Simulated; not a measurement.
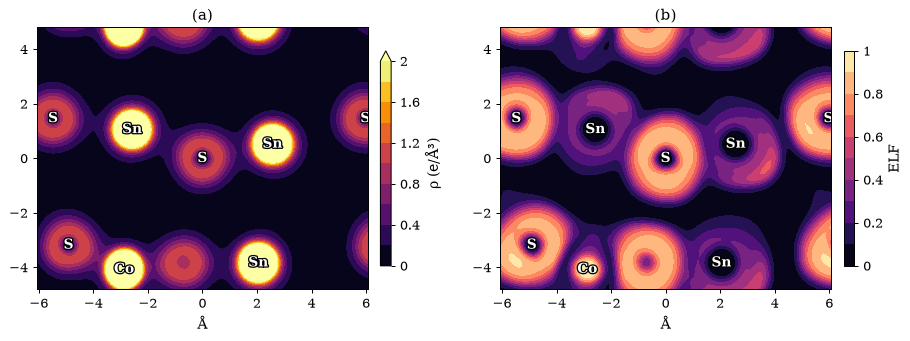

Figure. CoSn₆S₈ (cell with a defect). (a) valence electron density; (b) ELF on the (110) plane of the calculation cell.

Spin-polarised.

These are results of DFT PBE, scalar-relativistic, plane waves, PAW, not measurements.

```cif
data_structure
_symmetry_space_group_name_H-M 'P 1'
_symmetry_Int_Tables_number 1
_cell_length_a 6.0033
_cell_length_b 6.0033
_cell_length_c 11.4474
_cell_angle_alpha 90.000
_cell_angle_beta 90.000
_cell_angle_gamma 95.865
_cell_volume 410.40
loop_
_atom_site_label
_atom_site_type_symbol
_atom_site_fract_x
_atom_site_fract_y
_atom_site_fract_z
_atom_site_occupancy
Co1 Co 0.46486 0.29459 0.38329 1
Sn1 Sn 0.49232 0.73960 0.60298 1
Sn2 Sn 0.05327 0.73252 0.40923 1
Sn3 Sn 0.94695 0.74617 0.85871 1
Sn4 Sn 0.46508 0.24140 0.81326 1
Sn5 Sn 0.01786 0.24450 0.14818 1
Sn6 Sn 0.53172 0.75682 0.14324 1
S1 S 0.10576 0.19083 0.37501 1
S2 S 0.60418 0.65247 0.36420 1
S3 S 0.90733 0.82406 0.63426 1
S4 S 0.52037 0.29658 0.57465 1
S5 S 0.09578 0.68447 0.15608 1
S6 S 0.56717 0.19698 0.20561 1
S7 S 0.87565 0.30421 0.87354 1
S8 S 0.41145 0.78506 0.83623 1
```

Question: Read the bonding off the picture.

Answer: The plane passes through Co, Sn and S nuclei. Atoms just off the plane (S, 0.3 Å away) can leave unmarked features too. Co–S (2.22 Å): ρ at the midpoint is about 0.64 e/Å³; the ELF peaks at about 0.85 in the valence shell of S, 0.8 Å from its nucleus, and is about 0.50 at the midpoint. Sn–S (2.63 Å): the density is about 0.38 e/Å³ at the midpoint; the ELF peaks at about 0.85 in the valence shell of S, 0.9 Å from its nucleus, and is about 0.45 at the midpoint. Sn–S (2.79 Å): ρ at the midpoint is about 0.28 e/Å³; the ELF peaks at about 0.85 in the valence shell of S, 0.8 Å from its nucleus, and drops to about 0.25 between the two atoms. Between the atoms the lowest density in this plane is 0.009 e/Å³. The ELF also peaks beside S, away from the bonds: non-bonding electrons, paired or unpaired. The features right at Co lie inside the PAW spheres, where the map follows smoothed inner orbitals and isn't to be read closely.

Question: How are the moments arranged in this solution?

Answer: A single local moment; site moments Co: +1.4 μB in one cell of 15 atoms, with smaller moments on other sites: S (up to +0.07 μB).

The PBE relaxation behind this (15 atoms in its input) took 9.6 min (wall time) on 4 threads of Arm Neoverse V2, with a peak memory of 1.4 GiB. The command was `dft run input.yaml --threads 4 --pin off --max-ram 10240MiB --backend cpu --events-out ev --progress --plain --runs-dir out`. The host was shared, so the time is rough. The program was a development build.
